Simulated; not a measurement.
# S_i (4-fold void) in MgSc2S4 (Fd-3m), charge −2, part 2 of 3

How does the lattice of MgSc2S4 (Fd-3m) respond to S_i (4-fold void) at charge −2, and which states lie at the filling edge? The model is a cell of 56 host atoms with 1 S put in.

Plane-wave PAW DFT, PBEsol; relaxation and single points of a defect supercell at fixed charge in a uniform background.

So far. Step 2 (Geometry, PBEsol): After 60 cycles the residual stands at 0.020, against 0.043 at cycle 31 and a least value of 0.020. The cap of 60 cycles in the input ended the loop.

## (3) Geometry

Level of this step: plane-wave PAW DFT, PBEsol; relaxation of all atoms of a defect supercell at fixed charge in a uniform background.

Each atom starts 0.05 Å or so off its site in a random direction: a symmetric start keeps its symmetry, and would miss off-centre moves and Jahn–Teller distortions. Forces are taken at one point at (¼, ¼, ¼). The cell holds 2 electrons more than the neutral one, with a uniform background that keeps it neutral on the whole.

Run again with a Fermi–Dirac width of 0.01 eV in place of fixed occupations.

The input, qm2.relax_smeared/input.yaml:

```yaml
crystal:
  lattice:
    - [10.58071308, 0.0, 0.0]
    - [0.0, 10.58071308, 0.0]
    - [0.0, 0.0, 10.58071308]
  atoms:
    - { symbol: Mg, position: [0.0, 0.0, 0.0] }
    - { symbol: Mg, position: [0.0, 0.5, 0.5] }
    - { symbol: Mg, position: [0.5, 0.0, 0.5] }
    - { symbol: Mg, position: [0.5, 0.5, 0.0] }
    - { symbol: Mg, position: [0.25, 0.25, 0.25] }
    - { symbol: Mg, position: [0.25, 0.75, 0.75] }
    - { symbol: Mg, position: [0.75, 0.25, 0.75] }
    - { symbol: Mg, position: [0.75, 0.75, 0.25] }
    - { symbol: Sc, position: [0.125, 0.125, 0.625] }
    - { symbol: Sc, position: [0.125, 0.625, 0.125] }
    - { symbol: Sc, position: [0.625, 0.125, 0.125] }
    - { symbol: Sc, position: [0.625, 0.625, 0.625] }
    - { symbol: Sc, position: [0.375, 0.375, 0.625] }
    - { symbol: Sc, position: [0.375, 0.875, 0.125] }
    - { symbol: Sc, position: [0.875, 0.375, 0.125] }
    - { symbol: Sc, position: [0.875, 0.875, 0.625] }
    - { symbol: Sc, position: [0.375, 0.125, 0.875] }
    - { symbol: Sc, position: [0.375, 0.625, 0.375] }
    - { symbol: Sc, position: [0.875, 0.125, 0.375] }
    - { symbol: Sc, position: [0.875, 0.625, 0.875] }
    - { symbol: Sc, position: [0.125, 0.375, 0.875] }
    - { symbol: Sc, position: [0.125, 0.875, 0.375] }
    - { symbol: Sc, position: [0.625, 0.375, 0.375] }
    - { symbol: Sc, position: [0.625, 0.875, 0.875] }
    - { symbol: S, position: [0.38308278, 0.11691722, 0.11691722] }
    - { symbol: S, position: [0.38308278, 0.61691722, 0.61691722] }
    - { symbol: S, position: [0.88308278, 0.11691722, 0.61691722] }
    - { symbol: S, position: [0.88308278, 0.61691722, 0.11691722] }
    - { symbol: S, position: [0.36691722, 0.36691722, 0.86691722] }
    - { symbol: S, position: [0.36691722, 0.86691722, 0.36691722] }
    - { symbol: S, position: [0.86691722, 0.36691722, 0.36691722] }
    - { symbol: S, position: [0.86691722, 0.86691722, 0.86691722] }
    - { symbol: S, position: [0.36691722, 0.13308278, 0.63308278] }
    - { symbol: S, position: [0.36691722, 0.63308278, 0.13308278] }
    - { symbol: S, position: [0.86691722, 0.13308278, 0.13308278] }
    - { symbol: S, position: [0.86691722, 0.63308278, 0.63308278] }
    - { symbol: S, position: [0.11691722, 0.11691722, 0.38308278] }
    - { symbol: S, position: [0.11691722, 0.61691722, 0.88308278] }
    - { symbol: S, position: [0.61691722, 0.11691722, 0.88308278] }
    - { symbol: S, position: [0.61691722, 0.61691722, 0.38308278] }
    - { symbol: S, position: [0.38308278, 0.38308278, 0.38308278] }
    - { symbol: S, position: [0.38308278, 0.88308278, 0.88308278] }
    - { symbol: S, position: [0.88308278, 0.38308278, 0.88308278] }
    - { symbol: S, position: [0.88308278, 0.88308278, 0.38308278] }
    - { symbol: S, position: [0.13308278, 0.36691722, 0.63308278] }
    - { symbol: S, position: [0.13308278, 0.86691722, 0.13308278] }
    - { symbol: S, position: [0.63308278, 0.36691722, 0.13308278] }
    - { symbol: S, position: [0.63308278, 0.86691722, 0.63308278] }
    - { symbol: S, position: [0.13308278, 0.13308278, 0.86691722] }
    - { symbol: S, position: [0.13308278, 0.63308278, 0.36691722] }
    - { symbol: S, position: [0.63308278, 0.13308278, 0.36691722] }
    - { symbol: S, position: [0.63308278, 0.63308278, 0.86691722] }
    - { symbol: S, position: [0.11691722, 0.38308278, 0.11691722] }
    - { symbol: S, position: [0.11691722, 0.88308278, 0.61691722] }
    - { symbol: S, position: [0.61691722, 0.38308278, 0.61691722] }
    - { symbol: S, position: [0.61691722, 0.88308278, 0.11691722] }
    - { symbol: S, position: [0.161988, 0.125, 0.088012] }
  host:
    repeats: [1, 1, 1]
    atoms:
      - { symbol: Mg, position: [0.0, 0.0, 0.0] }
      - { symbol: Mg, position: [0.0, 0.5, 0.5] }
      # ... 54 more atoms of the perfect host
total_charge: -2
basis:
  ecutwfc: 420
  xc_grid: 2
hamiltonian:
  xc: pbesol
kpoints:
  mp_grid: { grid: [1, 1, 1], shift: [0.25, 0.25, 0.25] }
scf:
  occupations: { method: fermi_dirac, width: 0.01 }
  max_iter: 60
output:
  forces: true
  charged_corrections:
    epsilon: 6.61
    static_epsilon: 15.67
    defect_position: [0.161988, 0.125, 0.088012]
relax:
  f_tol: 0.02
  max_steps: 80
  random_displacement: { amplitude: 0.05, seed: 8783 }
checkpoint:
  write: "../qm2.relax_smeared.run"
  compress: false
  write_wavefunctions: true
  write_every: 100000
```

Command:

```
> dft run input.yaml --threads 4 --pin off --max-ram 14131MiB --backend cpu --events-out ev --progress --plain --runs-dir out
```

Numbers of over 12 decimals in the logs are rounded to 6 here.

Log:

```text
[...]
Crystal: 57 atoms, lattice volume = 1184.527 Å³
Basis set: ecut = 420 eV, 23031 PW (Γ), exchange–correlation on 144×144×144 points (8 copies of the dense FFT grid, shifted against one another)
Bands: 285, of which v1, the nominal top of the filled ones, is band 228 counted from 1 (227 counted from 0)
Symmetry: 1 space group operations
k-points: 1
[...]
SCF iter   1: F=—  HF=-78362.760726 eV  |F-HF|=—  |Δ(HF+E_count)|=         —  Δρ=1.38e-2  dr2=6.91e0  ethr=1.77e-3  ⟨swp⟩=6.0  Hψ=1162  notcnv=0  defer=9
[...]
SCF iter  14: F=-78361.570164 eV  HF=-78361.570170 eV  |F-HF|=6.21e-6  |Δ(HF+E_count)|=   1.33e-6  Δρ=1.63e-5  dr2=7.42e-6  ethr=2.19e-9  ⟨swp⟩=4.0  Hψ=831  notcnv=0
SCF 1 converged in 14 iterations: F = -78361.570164 eV  dr2 = 7.42e-6
[...]
relax step   1: F+E_penalty+E_count = -78361.57016389 eV  Δ(F+E_penalty+E_count) = +0.000e0 eV  max|allowed force component| = 2.945e0 eV/Å  Δτ_max = 0.0000 Å  (14 SCF iters, dr2 threshold 1.00e-5 eV, accepted)
[... the SCF cycles and remarks between the steps are left out from here to the last step ...]
relax step   2: F+E_penalty+E_count = -78363.23813345 eV  Δ(F+E_penalty+E_count) = -1.668e0 eV  max|allowed force component| = 2.249e0 eV/Å  Δτ_max = 0.1948 Å  (8 SCF iters, dr2 threshold 1.00e-4 eV, accepted)
relax step   3: F+E_penalty+E_count = -78364.28969578 eV  Δ(F+E_penalty+E_count) = -1.052e0 eV  max|allowed force component| = 1.002e0 eV/Å  Δτ_max = 0.1967 Å  (6 SCF iters, dr2 threshold 1.00e-4 eV, accepted)
relax step   4: F+E_penalty+E_count = -78364.89169196 eV  Δ(F+E_penalty+E_count) = -6.020e-1 eV  max|allowed force component| = 6.368e-1 eV/Å  Δτ_max = 0.1949 Å  (5 SCF iters, dr2 threshold 1.00e-4 eV, accepted)
relax step   5: F+E_penalty+E_count = -78365.05103259 eV  Δ(F+E_penalty+E_count) = -1.593e-1 eV  max|allowed force component| = 4.863e-1 eV/Å  Δτ_max = 0.1094 Å  (5 SCF iters, dr2 threshold 8.05e-5 eV, accepted)
relax step   6: F+E_penalty+E_count = -78365.22990249 eV  Δ(F+E_penalty+E_count) = -1.789e-1 eV  max|allowed force component| = 4.647e-1 eV/Å  Δτ_max = 0.2000 Å  (5 SCF iters, dr2 threshold 9.55e-5 eV, accepted)
relax step   7: F+E_penalty+E_count = -78365.31291884 eV  Δ(F+E_penalty+E_count) = -8.302e-2 eV  max|allowed force component| = 5.541e-1 eV/Å  Δτ_max = 0.1952 Å  (5 SCF iters, dr2 threshold 1.00e-4 eV, accepted)
relax step   8: F+E_penalty+E_count = -78365.45948281 eV  Δ(F+E_penalty+E_count) = -1.466e-1 eV  max|allowed force component| = 2.008e-1 eV/Å  Δτ_max = 0.2000 Å  (5 SCF iters, dr2 threshold 1.00e-4 eV, accepted)
relax step   9: F+E_penalty+E_count = -78365.46016242 eV  Δ(F+E_penalty+E_count) = -6.796e-4 eV  max|allowed force component| = 1.956e-1 eV/Å  Δτ_max = 0.0027 Å  (4 SCF iters, dr2 threshold 5.30e-6 eV, accepted)
relax step  10: F+E_penalty+E_count = -78365.46630287 eV  Δ(F+E_penalty+E_count) = -6.140e-3 eV  max|allowed force component| = 1.576e-1 eV/Å  Δτ_max = 0.0670 Å  (6 SCF iters, dr2 threshold 5.03e-6 eV, accepted)
relax step  11: F+E_penalty+E_count = -78365.47867355 eV  Δ(F+E_penalty+E_count) = -1.237e-2 eV  max|allowed force component| = 8.658e-2 eV/Å  Δτ_max = 0.0392 Å  (5 SCF iters, dr2 threshold 1.61e-5 eV, accepted)
relax step  12: F+E_penalty+E_count = -78365.48167688 eV  Δ(F+E_penalty+E_count) = -3.003e-3 eV  max|allowed force component| = 1.755e-2 eV/Å  Δτ_max = 0.0191 Å  (5 SCF iters, dr2 threshold 2.26e-6 eV, accepted)
iter 1 solved again at ethr=2.41e-10 eV; its pass at ethr=3.10e-3 eV (dr2=1.10e-6 eV) is discarded
[...]
SCF iter   4: F=-78365.481677 eV  HF=-78365.481677 eV  |F-HF|=4.25e-9  |Δ(HF+E_count)|=   4.02e-8  Δρ=1.09e-6  dr2=9.38e-9  ethr=2.19e-11  ⟨swp⟩=4.0  Hψ=836  notcnv=0
SCF 13 converged in 4 iterations: F = -78365.481677 eV  dr2 = 9.38e-9
relax step  13: F+E_penalty+E_count = -78365.48167721 eV  Δ(F+E_penalty+E_count) = -3.320e-7 eV  max|allowed force component| = 1.747e-2 eV/Å  Δτ_max = 0.0000 Å  (4 SCF iters, accepted)
NSCF: frozen V_eff on 1 k-points
the band table was solved once a step of the walk had ended and its energy, with any forces and stress, was formed, with the checks that follow a solve (1087 applications of the Hamiltonian). They found nothing against the state; [...]
SCF converged after 4 iterations
Free energy (F): -78365.481677 eV
[...]
Internal energy: -78365.481677 eV  (E = F + TS)
E sigma→0 (E₀):  -78365.481677 eV
Fermi energy:    7.436860 eV
[...]
--- Forces (eV/Å), atoms counted from 1 ---
  atom   1  Mg     0.00027543    -0.00329334    -0.00370754
  atom   2  Mg    -0.00667023     0.00094589     0.00035719
  [... 2 atoms left out ...]
  atom   5  Mg     0.00073176     0.01731087     0.01682732
  [... 11 atoms left out ...]
  atom  17  Sc     0.00689524     0.00604002    -0.01672016
  [... 7 atoms left out ...]
  atom  25  S     -0.00320924    -0.00015844    -0.00229055
  [... 9 atoms left out ...]
  atom  35  S     -0.00269877     0.00168527     0.00028423
  [... 1 atom left out ...]
  atom  37  S     -0.00021656     0.00175605     0.00037948
  [... 8 atoms left out ...]
  atom  46  S     -0.00039397    -0.00041027    -0.00434962
  [... 2 atoms left out ...]
  atom  49  S     -0.00200929    -0.00496368     0.00172862
  [... 3 atoms left out ...]
  atom  53  S      0.00241233    -0.00194719     0.00040742
  [... 3 atoms left out ...]
  atom  57  S     -0.01089448     0.00763445     0.00799714
  max |Σ_I F_I| component: 1.33e-5 eV/Å
--- Charged-cell corrections in eV (Makov–Payne, q = -2.000 e, ε = 15.670) ---
  F (periodic)     = -78365.481677  (uncorrected; the corrections below are reported, never added to it)
  E_corr1          = +0.492836  (monopole, q²α_M/2εL)
  F Makov-Payne    = -78364.988841  (F + E_corr1; no measured alignment; for a localised charge, not one spread in a band: unchecked)
  no potential alignment in this run, which stands beside a crystal: run the host's input off dft write-host-input, and read the two finished runs by dft place-levels (neither reads a slab, a wire or a sheet, whose cell leaves a vacuum)
--- Band table (eV) ---
[...]
--- Relaxed structure (13 steps of the walk, 13 accepted, 0 SCFs on fresh bases) ---
  F+E_penalty+E_count = -78365.48167721 eV   max|allowed force component| = 1.747e-2 eV/Å
  atoms:
    - { symbol: Mg, position: [0.003985, -0.003004, -0.003000] }
    - { symbol: Mg, position: [-0.004441, 0.501608, 0.501668] }
    [... 2 atoms left out ...]
    - { symbol: Mg, position: [0.250625, 0.238231, 0.238224] }
    [... 11 atoms left out ...]
    - { symbol: Sc, position: [0.353541, 0.130450, 0.903834] }
    [... 7 atoms left out ...]
    - { symbol: S, position: [0.433933, 0.138717, 0.138920] }
    [... 9 atoms left out ...]
    - { symbol: S, position: [0.885469, 0.137329, 0.137408] }
    [... 1 atom left out ...]
    - { symbol: S, position: [0.117087, 0.111101, 0.380518] }
    [... 8 atoms left out ...]
    - { symbol: S, position: [0.105738, 0.841242, 0.147293] }
    [... 2 atoms left out ...]
    - { symbol: S, position: [0.105804, 0.147276, 0.841255] }
    [... 3 atoms left out ...]
    - { symbol: S, position: [0.116974, 0.380509, 0.111174] }
    [... 3 atoms left out ...]
    - { symbol: S, position: [0.201242, 0.075495, 0.075509] }
```

It took 2.5 min on 4 threads of Arm Neoverse V2, shared host; peak memory 2.1 GiB; 9.5 min of CPU time.

The steps of the relaxation:

| step | energy less that of the first step (eV) | largest force component (eV/Å) |
| --- | --- | --- |
| 1 | 0.0000 | 2.9451 |
| 2 | -1.6680 | 2.2492 |
| 3 | -2.7195 | 1.0020 |
| 4 | -3.3215 | 0.6368 |
| 5 | -3.4809 | 0.4863 |
| 6 | -3.6597 | 0.4647 |
| 7 | -3.7428 | 0.5541 |
| 8 | -3.8893 | 0.2008 |
| 9 | -3.8900 | 0.1956 |
| 10 | -3.8961 | 0.1576 |
| 11 | -3.9085 | 0.0866 |
| 12 | -3.9115 | 0.0175 |
| 13 | -3.9115 | 0.0175 |

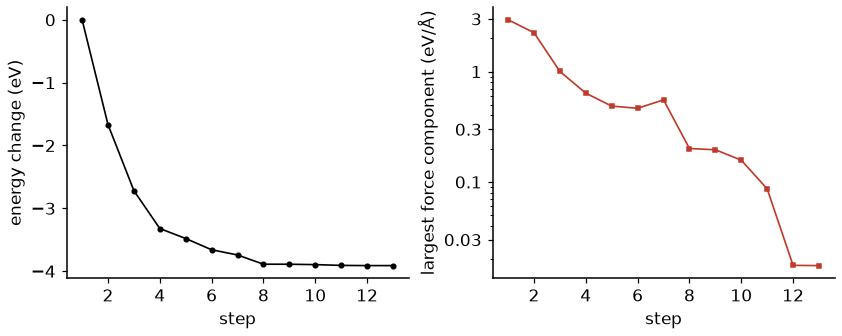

Energy and largest force along the relaxation.

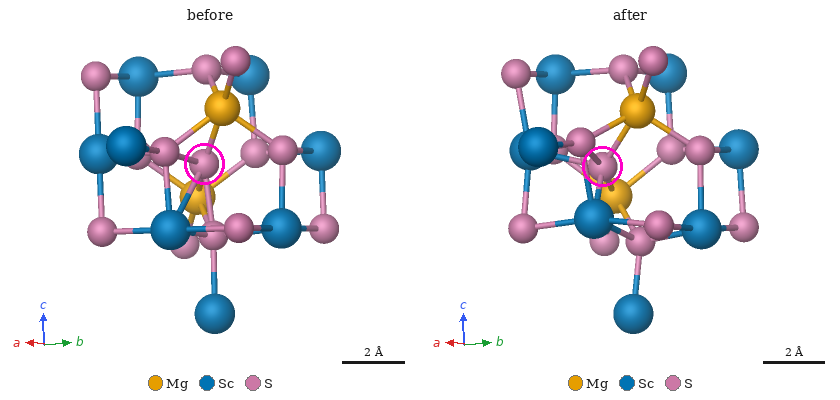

Before and after: the atoms that start within 5 Å of the centre. S57, which moves most, is ringed if it is among them.

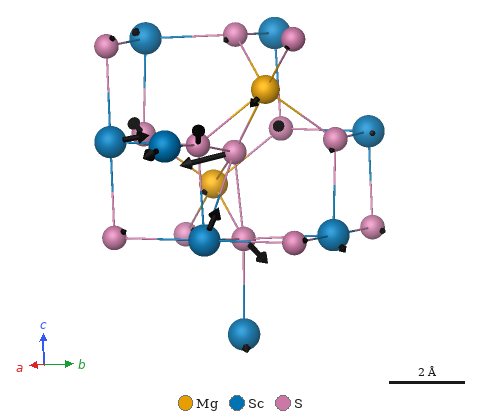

Displacements in the relaxation from the typed sites near the centre, exaggerated, the mean shift taken out; the longest in the cell stands for 0.68 Å.

The atoms that moved most (Å, from the sites as typed, ahead of the random displacement, the mean shift of all atoms taken out):

| atom | dx | dy | dz | length |
| --- | --- | --- | --- | --- |
| S57 | 0.414 | -0.522 | -0.137 | 0.680 |
| S25 | 0.537 | 0.233 | 0.228 | 0.628 |
| S49 | -0.290 | 0.152 | -0.277 | 0.429 |
| S46 | -0.290 | -0.269 | 0.145 | 0.422 |
| Sc14 | -0.229 | 0.307 | 0.053 | 0.386 |
| Sc17 | -0.228 | 0.060 | 0.300 | 0.382 |
| Sc11 | 0.301 | -0.089 | -0.095 | 0.328 |
| S35 | 0.195 | 0.047 | 0.041 | 0.205 |

The largest force component ends at 0.0175 eV/Å, within the tolerance of 0.02 eV/Å. The energy fell by 3.91 eV, counted from the randomly displaced start.

Neighbours of S57 at the end:

| atom | distance (Å) |
| --- | --- |
| Mg1 | 2.395 |
| Mg5 | 2.490 |
| Sc17 | 2.497 |
| Sc14 | 2.497 |
| S25 | 2.638 |
| S49 | 2.782 |
| S46 | 2.782 |
| S37 | 3.369 |
| S53 | 3.369 |
| S42 | 3.389 |

[end of part 2 of 3]

[Logs are printed without paths, hosts, clocks, repeated set-up lines and the standing remarks that a program may print on its own settings, such as how far it seeks lower states.]

[Hosts, paths, dates, database ids (printed as entryN), source tags and the programs' standing remarks are cut or masked in the printed files.]

[A defect's name tells the site on which it was built; relaxed atoms can leave that site.]

[For some hosts the program warned that the k-mesh of the response run may be too coarse for force constants and the static dielectric constant; such warnings are not shown here.]
